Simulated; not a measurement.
# Bands of GaSe along high-symmetry lines, by element

A single layer of GaSe with a hexagonal cell, 4.9 Å from its lowest to its highest nuclei, with a = 3.742 Å in the plane. Calculated with the PBE functional and spin–orbit coupling (a plane-wave cutoff of 300 eV and 12 × 12 × 1 k-points). The size of the dots shows how much of each state lies on each element, as shares of the weight projected on atoms.

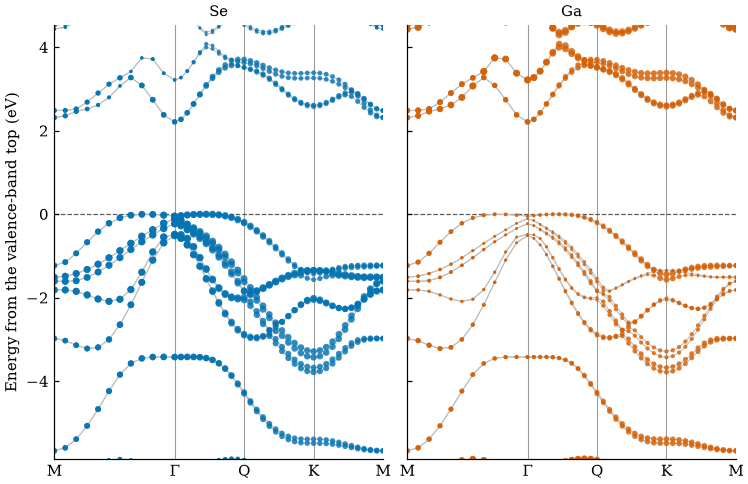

At the valence-band top, between Γ and Q (about 45 % of the way from Γ), 76 % of the weight lies on Se and 24 % on Ga. At the conduction-band bottom, at Γ, 52 % of the weight lies on Ga and 48 % on Se. On the lines shown, the highest filled state is between Γ and Q (about 45 % of the way from Γ), the lowest empty one at Γ. That makes an indirect gap of 2.21 eV. Vertical transitions start at 2.26 eV, at Γ. Another maximum, between Γ and M (about 27 % of the way from Γ), lies only 7 meV lower. Gaps from PBE tend to fall short of measured ones, often by a third or more.

The run (SCF, fields at the nuclei and bands, PBE, spin-orbit, GaSe, 4 atoms, k-mesh 12×12×1, cutoff 300 eV) took 41 s on 4 threads of Intel Xeon Platinum 8488C (Sapphire Rapids), shared host.
